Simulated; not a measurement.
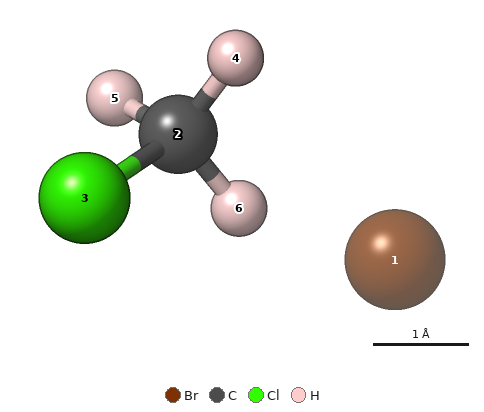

**Figure 1.** The structure as given in the input (ball-and-stick view, seen at a tilt; atoms are numbered from 1 in the order of the input).

Run report: CH3BrCl (charge −1), geometry relaxation

System: CH3BrCl, charge −1, SMILES [Br-].CCl.
Method: RKS PBE-D4/def2-SVPD.

Figures and captions count atoms from 1; the log counts them from 0 in places.

**The input**
```yaml
crystal:
  periodic: [false, false, false]
  atoms:
    - {symbol: Br, position_ang: [-0.266500, 0.045800, -2.973400]}
    - {symbol: C, position_ang: [0.065100, 0.089300, 0.487200]}
    - {symbol: Cl, position_ang: [-0.084800, -1.122300, 1.768100]}
    - {symbol: H, position_ang: [1.051800, 0.537300, 0.566100]}
    - {symbol: H, position_ang: [-0.707300, 0.835100, 0.639700]}
    - {symbol: H, position_ang: [-0.058300, -0.385200, -0.487700]}
basis:
  gaussian: {orbitals: def2-SVPD}
total_charge: -1
hamiltonian: {xc: pbe, dispersion: d4}
relax: {f_tol: 0.03, max_steps: 250}
```

Launched with:
```bash
dft run in.yaml --threads 4 --pin off --events-out ev --progress --plain --max-ram 9574MiB
```

**The program's output**
```
Functional definition: PBE
  name "PBE"
  cite "Perdew, Burke & Ernzerhof, Phys. Rev. Lett. 77, 3865 (1996) doi:10.1103/PhysRevLett.77.3865"
  parent pbe
  parameter kappa = 0.804
  parameter beta = 0.06672455060314922
  exchange = pbe_x(kappa = kappa, mu = beta*pi^2/3)
  correlation = pbe_c(beta = beta)
1076 factors; their error is unknown
mean field evaluation 1: about -83624.9002 eV, gradient 3.2e1 eV
mean field evaluation 2: about -83622.1867 eV, gradient 4.4e1 eV
mean field evaluation 4: about -83627.4160 eV, gradient 1.4e0 eV
mean field evaluation 8: about -83627.4187 eV, gradient 3.4e-2 eV
mean field evaluation 16: about -83627.3739 eV, gradient 5.7e-5 eV
mean field -83627.37388781 eV, -3073.2493057069 hartree, gradient 5.7e-5 eV, S^2 0.000000; 0 other end points of the search recorded, 0 dependent functions left out
the calculation of the forces begins
reference -83627.37393091 eV, -3073.2493072909 hartree; 31, 31 occupied and 81, 81 virtual orbitals, 1076 factors
relax step   1: F+E_penalty+E_count = -83627.46328885 eV  Δ(F+E_penalty+E_count) = +0.000e0 eV  max|allowed force component| = 8.460e-1 eV/Å  Δτ_max = 0.0000 Å  (25 SCF iters, accepted)
these checks for a lower state are left out or cut short: starts, cluster_reference, orbital_swaps, neighbouring_geometries, increment
1076 factors; their error is unknown
mean field -83627.41613803 eV, -3073.2508583740 hartree, gradient 1.5e-5 eV, S^2 0.000000; 0 other end points of the search recorded, 0 dependent functions left out
the calculation of the forces begins
reference -83627.41618139 eV, -3073.2508599676 hartree; 31, 31 occupied and 81, 81 virtual orbitals, 1076 factors
relax step   2: F+E_penalty+E_count = -83627.50384200 eV  Δ(F+E_penalty+E_count) = -4.055e-2 eV  max|allowed force component| = 3.856e-1 eV/Å  Δτ_max = 0.0509 Å  (26 SCF iters, accepted)
these checks for a lower state are left out or cut short: starts, cluster_reference, orbital_swaps, neighbouring_geometries, increment
1076 factors; their error is unknown
mean field -83627.42600071 eV, -3073.2512208207 hartree, gradient 1.3e-5 eV, S^2 0.000000; 0 other end points of the search recorded, 0 dependent functions left out
the calculation of the forces begins
reference -83627.42604417 eV, -3073.2512224180 hartree; 31, 31 occupied and 81, 81 virtual orbitals, 1076 factors
relax step   3: F+E_penalty+E_count = -83627.51317326 eV  Δ(F+E_penalty+E_count) = -9.331e-3 eV  max|allowed force component| = 1.986e-1 eV/Å  Δτ_max = 0.0414 Å  (27 SCF iters, accepted)
these checks for a lower state are left out or cut short: starts, cluster_reference, orbital_swaps, neighbouring_geometries, increment
1076 factors; their error is unknown
mean field evaluation 32: about -83627.4737 eV, gradient 1.5e-2 eV
mean field -83627.42850262 eV, -3073.2513127645 hartree, gradient 1.4e-5 eV, S^2 0.000000; 0 other end points of the search recorded, 0 dependent functions left out
the calculation of the forces begins
reference -83627.42854615 eV, -3073.2513143641 hartree; 31, 31 occupied and 81, 81 virtual orbitals, 1076 factors
relax step   4: F+E_penalty+E_count = -83627.51522073 eV  Δ(F+E_penalty+E_count) = -2.047e-3 eV  max|allowed force component| = 5.969e-2 eV/Å  Δτ_max = 0.0333 Å  (28 SCF iters, accepted)
these checks for a lower state are left out or cut short: starts, cluster_reference, orbital_swaps, neighbouring_geometries, increment
1076 factors; their error is unknown
mean field -83627.42972490 eV, -3073.2513576825 hartree, gradient 1.3e-5 eV, S^2 0.000000; 0 other end points of the search recorded, 0 dependent functions left out
the calculation of the forces begins
reference -83627.42976837 eV, -3073.2513592797 hartree; 31, 31 occupied and 81, 81 virtual orbitals, 1076 factors
relax step   5: F+E_penalty+E_count = -83627.51675373 eV  Δ(F+E_penalty+E_count) = -1.533e-3 eV  max|allowed force component| = 5.747e-2 eV/Å  Δτ_max = 0.0337 Å  (27 SCF iters, accepted)
these checks for a lower state are left out or cut short: starts, cluster_reference, orbital_swaps, neighbouring_geometries, increment
1076 factors; their error is unknown
mean field -83627.43404300 eV, -3073.2515163695 hartree, gradient 9.5e-6 eV, S^2 0.000000; 0 other end points of the search recorded, 0 dependent functions left out
the calculation of the forces begins
reference -83627.43408604 eV, -3073.2515179511 hartree; 31, 31 occupied and 81, 81 virtual orbitals, 1076 factors
relax step   6: F+E_penalty+E_count = -83627.52237013 eV  Δ(F+E_penalty+E_count) = -5.616e-3 eV  max|allowed force component| = 2.627e-1 eV/Å  Δτ_max = 0.1953 Å  (33 SCF iters, accepted)
these checks for a lower state are left out or cut short: starts, cluster_reference, orbital_swaps, neighbouring_geometries, increment
1076 factors; their error is unknown
mean field -83627.43968530 eV, -3073.2517237202 hartree, gradient 2.3e-5 eV, S^2 0.000000; 0 other end points of the search recorded, 0 dependent functions left out
the calculation of the forces begins
reference -83627.43972784 eV, -3073.2517252834 hartree; 31, 31 occupied and 81, 81 virtual orbitals, 1076 factors
relax step   7: F+E_penalty+E_count = -83627.52913711 eV  Δ(F+E_penalty+E_count) = -6.767e-3 eV  max|allowed force component| = 2.308e-1 eV/Å  Δτ_max = 0.0845 Å  (27 SCF iters, accepted)
these checks for a lower state are left out or cut short: starts, cluster_reference, orbital_swaps, neighbouring_geometries, increment
1076 factors; their error is unknown
mean field evaluation 64: about -83627.4500 eV, gradient 3.1e-5 eV
mean field -83627.45004590 eV, -3073.2521044654 hartree, gradient 1.2e-5 eV, S^2 0.000000; 0 other end points of the search recorded, 0 dependent functions left out
the calculation of the forces begins
reference -83627.45008789 eV, -3073.2521060084 hartree; 31, 31 occupied and 81, 81 virtual orbitals, 1076 factors
relax step   8: F+E_penalty+E_count = -83627.54071479 eV  Δ(F+E_penalty+E_count) = -1.158e-2 eV  max|allowed force component| = 2.777e-1 eV/Å  Δτ_max = 0.1928 Å  (32 SCF iters, accepted)
these checks for a lower state are left out or cut short: starts, cluster_reference, orbital_swaps, neighbouring_geometries, increment
1076 factors; their error is unknown
mean field -83627.45737617 eV, -3073.2523738476 hartree, gradient 7.8e-6 eV, S^2 0.000000; 0 other end points of the search recorded, 0 dependent functions left out
the calculation of the forces begins
reference -83627.45741768 eV, -3073.2523753733 hartree; 31, 31 occupied and 81, 81 virtual orbitals, 1076 factors
relax step   9: F+E_penalty+E_count = -83627.54983334 eV  Δ(F+E_penalty+E_count) = -9.119e-3 eV  max|allowed force component| = 2.349e-1 eV/Å  Δτ_max = 0.1482 Å  (28 SCF iters, accepted)
these checks for a lower state are left out or cut short: starts, cluster_reference, orbital_swaps, neighbouring_geometries, increment
1076 factors; their error is unknown
mean field -83627.46280047 eV, -3073.2525731869 hartree, gradient 1.1e-5 eV, S^2 0.000000; 0 other end points of the search recorded, 0 dependent functions left out
the calculation of the forces begins
reference -83627.46284203 eV, -3073.2525747143 hartree; 31, 31 occupied and 81, 81 virtual orbitals, 1076 factors
relax step  10: F+E_penalty+E_count = -83627.55508999 eV  Δ(F+E_penalty+E_count) = -5.257e-3 eV  max|allowed force component| = 1.029e-1 eV/Å  Δτ_max = 0.0949 Å  (28 SCF iters, accepted)
these checks for a lower state are left out or cut short: starts, cluster_reference, orbital_swaps, neighbouring_geometries, increment
1076 factors; their error is unknown
mean field -83627.46342687 eV, -3073.2525962067 hartree, gradient 1.2e-5 eV, S^2 0.000000; 0 other end points of the search recorded, 0 dependent functions left out
the calculation of the forces begins
reference -83627.46346842 eV, -3073.2525977340 hartree; 31, 31 occupied and 81, 81 virtual orbitals, 1076 factors
relax step  11: F+E_penalty+E_count = -83627.55572767 eV  Δ(F+E_penalty+E_count) = -6.377e-4 eV  max|allowed force component| = 3.851e-2 eV/Å  Δτ_max = 0.0093 Å  (28 SCF iters, accepted)
these checks for a lower state are left out or cut short: starts, cluster_reference, orbital_swaps, neighbouring_geometries, increment
1076 factors; their error is unknown
mean field -83627.46348215 eV, -3073.2525982383 hartree, gradient 1.2e-5 eV, S^2 0.000000; 0 other end points of the search recorded, 0 dependent functions left out
the calculation of the forces begins
reference -83627.46352371 eV, -3073.2525997655 hartree; 31, 31 occupied and 81, 81 virtual orbitals, 1076 factors
relax step  12: F+E_penalty+E_count = -83627.55579341 eV  Δ(F+E_penalty+E_count) = -6.574e-5 eV  max|allowed force component| = 3.957e-4 eV/Å  Δτ_max = 0.0018 Å  (29 SCF iters, accepted)
1076 factors; their error is unknown
mean field evaluation 96: about -83627.5109 eV, gradient 1.1e-1 eV
```

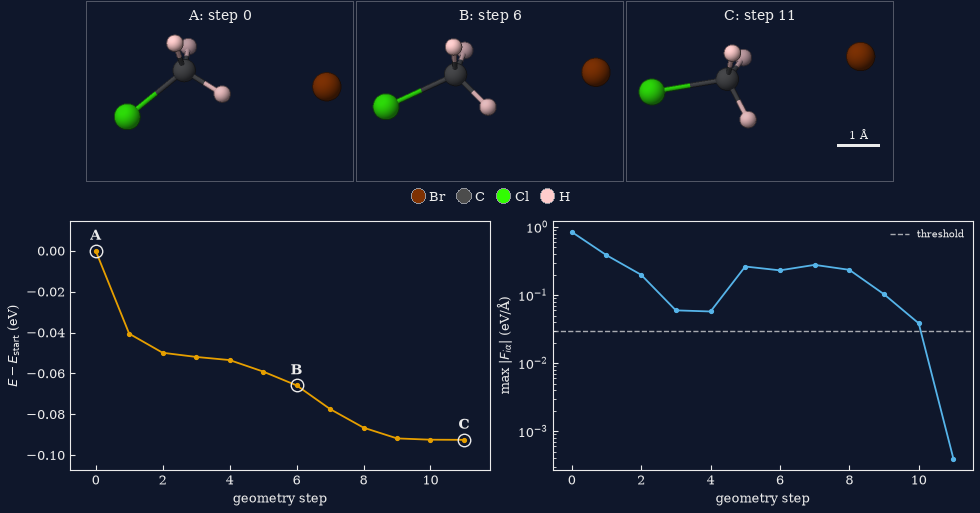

**Figure 2.** Frames of the relaxation (ball-and-stick view, seen on its broad side) above the curves, on which the letters mark them (the first geometry is step 0 here and step 1 in the log).

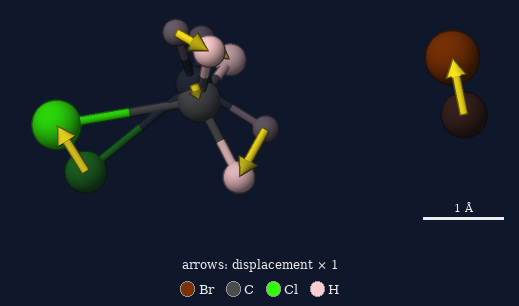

**Figure 3.** Start (faint) and end (solid) with the displacements as yellow arrows, at true length (ball-and-stick view, seen on its broad side). The two geometries are laid on each other by the best rigid fit. After 11 geometry steps the energy has fallen by 0.093 eV. The largest force component goes from 0.85 to 0.0004 eV/Å. The largest move after the best rigid fit is that of Br1, 0.74 Å. Largest moves by element: Br 0.74 Å, H 0.70 Å, Cl 0.70 Å, C 0.22 Å. Distances before and after: C2–Cl3 1.770 → 1.851 Å, C2–H5 1.084 → 1.100 Å, C2–H4 1.087 → 1.100 Å. (Atoms are counted from 1 in the order of the input.)

```
mean field -83627.46348215 eV, -3073.2525982383 hartree, gradient 1.2e-5 eV, S^2 0.000000; 1 other end points of the search recorded, 0 dependent functions left out
the calculation of the forces begins
reference -83627.46352371 eV, -3073.2525997655 hartree; 31, 31 occupied and 81, 81 virtual orbitals, 1076 factors
Total energy: -83627.55583497 eV, -3073.2559921420 hartree
Atom 0 at    -0.085162     0.754762    -2.764280 Å, force    -0.000021     0.000001    -0.000014 eV/Å
Atom 1 at     0.012106    -0.107952     0.395368 Å, force    -0.000396     0.000007     0.000262 eV/Å
Atom 2 at     0.067935    -0.595417     2.180112 Å, force    -0.000079    -0.000206    -0.000007 eV/Å
Atom 3 at     0.985164     0.328638     0.126630 Å, force     0.000367     0.000189    -0.000302 eV/Å
Atom 4 at    -0.793292     0.629555     0.264487 Å, force     0.000094    -0.000078    -0.000163 eV/Å
Atom 5 at    -0.186752    -1.009587    -0.202318 Å, force     0.000036     0.000087     0.000224 eV/Å
Dipole moment:     0.028308    -0.251332     0.920542 e Å
```

**Trajectory as extended XYZ (Å, eV, eV/Å), 12 frames, from step=1 to step=12**
```
6
Properties=species:S:1:pos:R:3:forces:R:3 step=1 energy=-83627.46329
Br   -0.2665    0.0458   -2.9734   -0.0008   0.0127  -0.0964
C     0.0651    0.0893    0.4872    0.0897   0.0938  -0.1306
Cl   -0.0848   -1.1223    1.7681   -0.0852  -0.7280   0.8460
H     1.0518    0.5373    0.5661    0.5157   0.2849  -0.0339
H    -0.7073    0.8351    0.6397   -0.4450   0.4726   0.0075
H    -0.0583   -0.3852   -0.4877   -0.0745  -0.1360  -0.5926
6
Properties=species:S:1:pos:R:3:forces:R:3 step=2 energy=-83627.50384
Br   -0.2538    0.0482   -3.0227    0.0030   0.0108  -0.0263
C     0.0613    0.0825    0.4995    0.0480   0.2332  -0.2652
Cl   -0.0744   -1.1366    1.8060   -0.0336  -0.3390   0.3856
H     1.0590    0.5396    0.5564    0.1433   0.0555   0.0089
H    -0.7132    0.8446    0.6567   -0.1355   0.1224   0.0342
H    -0.0789   -0.3783   -0.4960   -0.0253  -0.0829  -0.1372
6
Properties=species:S:1:pos:R:3:forces:R:3 step=3 energy=-83627.51317
Br   -0.2301    0.0710   -3.0356    0.0017   0.0109  -0.0031
C     0.0545    0.0778    0.4971    0.0097   0.1676  -0.1986
Cl   -0.0572   -1.1321    1.8433   -0.0059  -0.0764   0.0942
H     1.0598    0.5340    0.5278   -0.0254  -0.0366   0.0180
H    -0.7195    0.8478    0.6622    0.0109  -0.0334   0.0259
H    -0.1074   -0.3986   -0.4948    0.0089  -0.0321   0.0637
6
Properties=species:S:1:pos:R:3:forces:R:3 step=4 energy=-83627.51522
Br   -0.2271    0.0954   -3.0513    0.0032   0.0095   0.0146
C     0.0539    0.0786    0.4926   -0.0005  -0.0175  -0.0098
Cl   -0.0532   -1.1179    1.8623    0.0014  -0.0206   0.0597
H     1.0598    0.5285    0.5199    0.0100   0.0106  -0.0107
H    -0.7229    0.8430    0.6554   -0.0126   0.0217  -0.0046
H    -0.1106   -0.4277   -0.4790   -0.0015  -0.0036  -0.0493
6
Properties=species:S:1:pos:R:3:forces:R:3 step=5 energy=-83627.51675
Br   -0.2198    0.1255   -3.0379    0.0028   0.0101   0.0094
C     0.0515    0.0685    0.4884   -0.0007   0.0212  -0.0227
Cl   -0.0470   -1.0969    1.8855   -0.0005  -0.0305   0.0575
H     1.0565    0.5211    0.5002    0.0089   0.0080  -0.0075
H    -0.7253    0.8361    0.6374   -0.0060   0.0121  -0.0043
H    -0.1158   -0.4543   -0.4736   -0.0044  -0.0209  -0.0324
6
Properties=species:S:1:pos:R:3:forces:R:3 step=6 energy=-83627.52237
Br   -0.1789    0.3057   -2.9744    0.0038   0.0137   0.0195
C     0.0389    0.0165    0.4633   -0.0121  -0.0540  -0.1192
Cl   -0.0124   -0.9760    2.0207    0.0091   0.1438  -0.2168
H     1.0397    0.4803    0.3877   -0.0871  -0.0932   0.0345
H    -0.7408    0.7971    0.5319    0.0490  -0.1140   0.0192
H    -0.1464   -0.6235   -0.4291    0.0374   0.1037   0.2627
6
Properties=species:S:1:pos:R:3:forces:R:3 step=7 energy=-83627.52914
Br   -0.1671    0.3762   -2.9294    0.0041   0.0186   0.0069
C     0.0358   -0.0020    0.4477   -0.0128  -0.0567  -0.0857
Cl   -0.0020   -0.9160    2.0539    0.0051   0.0906  -0.1591
H     1.0349    0.4594    0.3470   -0.0980  -0.0707   0.0103
H    -0.7502    0.7734    0.4844    0.0636  -0.0936  -0.0031
H    -0.1514   -0.6910   -0.4037    0.0380   0.1118   0.2308
6
Properties=species:S:1:pos:R:3:forces:R:3 step=8 energy=-83627.54071
Br   -0.1321    0.5538   -2.8630    0.0054   0.0128   0.0345
C     0.0261   -0.0493    0.4234   -0.0624  -0.1816  -0.0996
Cl    0.0303   -0.7762    2.1407   -0.0006   0.1335  -0.2777
H     1.0135    0.4086    0.2444   -0.0532  -0.0707   0.0336
H    -0.7696    0.7143    0.3753    0.0489  -0.0981   0.0400
H    -0.1682   -0.8512   -0.3207    0.0619   0.2041   0.2692
6
Properties=species:S:1:pos:R:3:forces:R:3 step=9 energy=-83627.54983
Br   -0.1032    0.6695   -2.7750    0.0021   0.0113  -0.0002
C     0.0170   -0.0846    0.3963   -0.0192  -0.1077  -0.0334
Cl    0.0536   -0.6647    2.1731   -0.0084   0.0635  -0.2349
H     0.9978    0.3657    0.1681   -0.0766  -0.0753   0.0255
H    -0.7846    0.6669    0.3019    0.0473  -0.0897   0.0217
H    -0.1806   -0.9529   -0.2643    0.0548   0.1980   0.2213
6
Properties=species:S:1:pos:R:3:forces:R:3 step=10 energy=-83627.55509
Br   -0.0845    0.7619   -2.7639   -0.0001   0.0002  -0.0042
C     0.0126   -0.1086    0.4001   -0.0105  -0.0090  -0.0982
Cl    0.0678   -0.5900    2.1769    0.0072  -0.0144   0.1029
H     0.9850    0.3230    0.1218    0.0048   0.0292   0.0136
H    -0.7947    0.6249    0.2598    0.0082   0.0257   0.0093
H    -0.1861   -1.0112   -0.1947   -0.0095  -0.0317  -0.0236
6
Properties=species:S:1:pos:R:3:forces:R:3 step=11 energy=-83627.55573
Br   -0.0850    0.7548   -2.7648   -0.0001  -0.0006   0.0013
C     0.0117   -0.1089    0.3939    0.0096   0.0191   0.0385
Cl    0.0686   -0.5942    2.1810   -0.0036  -0.0061  -0.0164
H     0.9848    0.3287    0.1281    0.0047  -0.0021  -0.0123
H    -0.7930    0.6295    0.2657   -0.0087   0.0013  -0.0095
H    -0.1871   -1.0100   -0.2039   -0.0018  -0.0115  -0.0016
6
Properties=species:S:1:pos:R:3:forces:R:3 step=12 energy=-83627.55579
Br   -0.0852    0.7548   -2.7643    0.0000   0.0000   0.0000
C     0.0121   -0.1080    0.3954   -0.0004   0.0000   0.0003
Cl    0.0679   -0.5954    2.1801   -0.0001  -0.0002   0.0000
H     0.9852    0.3286    0.1266    0.0004   0.0002  -0.0003
H    -0.7933    0.6296    0.2645    0.0001  -0.0001  -0.0002
H    -0.1868   -1.0096   -0.2023    0.0000   0.0001   0.0002
```

**Results in brief**

| quantity | value |
| --- | --- |
| outcome | converged |
| total energy | −83627.5558 eV |
| mean-field energy | −83627.4635 eV |
| dispersion energy | −0.0923 eV |
| SCF solution under orbital rotations | stable |
| largest force (length of the vector) at the end | 0.001 eV/Å |
| hardware | 4 threads of AMD EPYC, 31 GiB of memory available, shared host |
| wall time | 4.9 s (CPU time 17 s) |
| peak memory | 0.18 GiB |
